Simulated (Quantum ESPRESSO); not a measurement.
Consider SnSb (Pm-3m).

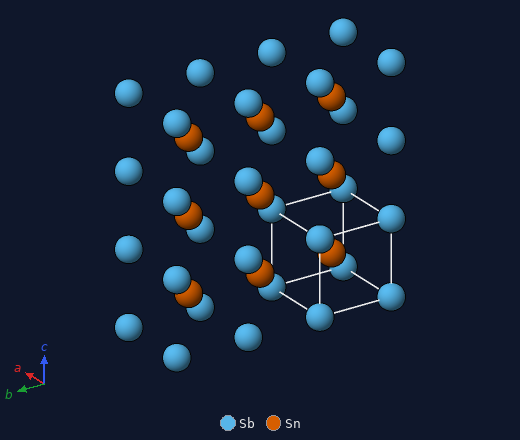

The structure (antimony blue, tin orange). 1×3×3 cells are drawn. Some periodic images of atoms are drawn too.

```
Sb Sn
1.0
     3.50200    0.00000    0.00000
     0.00000    3.50200    0.00000
     0.00000    0.00000    3.50200
Sb Sn
1 1
Cartesian
  0.0000 0.0000 0.0000
  1.7510 1.7510 1.7510
```

Absorber: atom 2, with 8 Sb at 3.03 Å and 6 Sn at 3.50 Å (cube and octahedron, as in bcc, site symmetry m-3m). Method: Quantum ESPRESSO XSpectra, PBEsol, excited-electron core hole (neutral cell), 8-atom cell with 6.1 Å between holes, 5×5×5 k points, dipole transitions, Lorentzian half width 4.25 eV (not a setting of the program: the run's 0.4 eV curve was folded afterwards with a further Lorentzian).

Predict the near-edge structure at the Sn K edge.

Main maxima up to 30 eV above the zero (height): 4.1 eV (1.07) and 28.9 eV (1.22). A K edge sees empty p states on the absorber. 

The Sn K spectrum (energy from the energy zero of the input (xe0, at the border of filled and empty states); intensity scaled to a mean of 1 over the first 20 eV; folded afterwards to Lorentzian half width 4.25 eV; the points at xe0, where the cut of filled states can leave a spike, are interpolated):

| E (eV) | intensity |
| --- | --- |
| -2.0 | 0.52 |
| -0.5 | 0.69 |
| 1.0 | 0.87 |
| 2.5 | 1.01 |
| 4.0 | 1.07 |
| 5.5 | 1.04 |
| 7.0 | 0.98 |
| 8.5 | 0.94 |
| 10.0 | 0.94 |
| 11.5 | 0.97 |
| 13.0 | 1.00 |
| 14.5 | 1.03 |
| 16.0 | 1.05 |
| 17.5 | 1.07 |
| 19.0 | 1.07 |
| 20.5 | 1.09 |
| 22.0 | 1.11 |
| 23.5 | 1.13 |
| 25.0 | 1.16 |
| 26.5 | 1.19 |
| 28.0 | 1.21 |
| 29.5 | 1.22 |
| 31.0 | 1.18 |

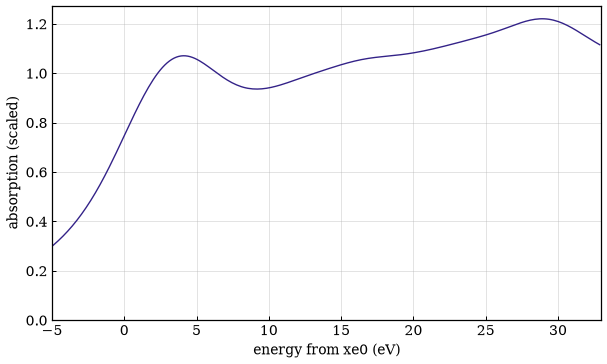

The Sn K edge.

The holes are only 6.1 Å apart, so the shape is probably not converged with cell size; no larger cell was run here. Lifetime broadening is put in by hand, and intensities beyond about 20 eV depend on it and on the partial waves. The structure is a published determination, not relaxed.

What the underlying runs cost (PBEsol, SnSb, cutoff 48 Ry), all on 4 MPI ranks of Intel Xeon Platinum 8488C (Sapphire Rapids), shared host:

| program | run | atoms | k-mesh | core hole | wall time |
| --- | --- | --- | --- | --- | --- |
| Quantum ESPRESSO's pw.x | SCF | 2 | 8×8×8 | – | 4.5 s |
| Quantum ESPRESSO's pw.x | SCF | 8 | 5×5×5 | XCH | 23 s |
| Quantum ESPRESSO's xspectra.x | absorption spectrum | 8 | 5×5×5 | XCH | 1.9 min |

Each time is that of one step. Some steps read the files of earlier runs, which need not all be listed here.

[Banner, clock and machine lines of the logs are left out without a mark of their own.]

[Logs are printed without paths, hosts, clocks, repeated set-up lines and the standing remarks that a program may print on its own settings, such as how far it seeks lower states.]

[Hosts, paths, dates, database ids (printed as entryN), source tags and the programs' standing remarks are cut or masked in the printed files.]

[Lists of maxima count a maximum above −3 eV only where it reaches 4 % of the highest in the window and stands out from its surroundings by 2 % of it (1.5 % where it reaches 55 %); shoulders and weaker maxima are passed over, and of the rest the first, up to two pre-edge ones and the few strongest are named.]

[This study's Quantum ESPRESSO runs used version 7.5.]
